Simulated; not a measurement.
# HgS: from ε₂ to the dielectric constant ε∞

HgS, trigonal, space group P3₂21 (No. 154), with a = 4.145 Å and c = 9.496 Å. The response was computed with r²SCAN, from independent transitions between the bands, on a mesh of 9 × 9 × 3 k-points with the bands interpolated in between, with Gaussian lines of 0.17 eV full width. The field points along the optic axis.

All transitions between bands add to the electrons' share of the dielectric constant, ε∞, each weighted by the inverse of its energy.

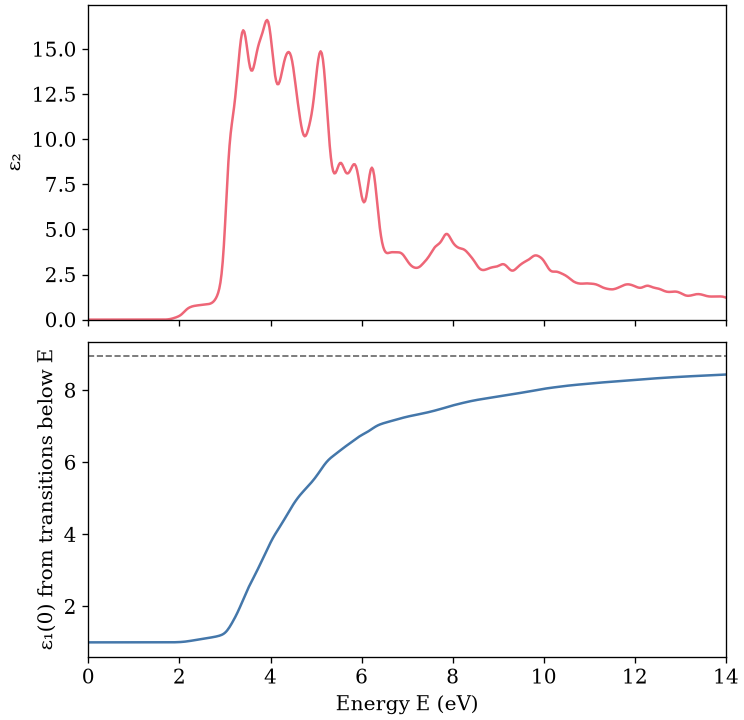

The lower curve adds up the transitions by ε₁(0) = 1 + (2/π) ∫ ε₂(E)/E dE, from zero to the energy on the axis. The dashed line marks where the run's own curve of ε₁ starts, 8.94. Half of what exceeds 1 is reached at 4.6 eV; transitions above 8 eV add 1.36. The integral ends at 8.44, so a small part comes from transitions beyond the plot. Weighted with E instead of 1/E, the same integral counts electrons: up to 14 eV it comes to 8.0 electrons for each HgS.

Local fields, left out here, as a rule lower ε∞. The attraction between electron and hole is left out; it would move strength to lower energies. r²SCAN as a rule gives too small a gap, while the missing spin–orbit coupling, sizeable for Hg, as a rule widens it.

Run time: 3 min on 4 threads of Arm Neoverse V1, shared host (SCF, optical response and bands, r2SCAN, HgS, 6 atoms, k-mesh 6×6×3, cutoff 500 eV, dense mesh 9×9×3).
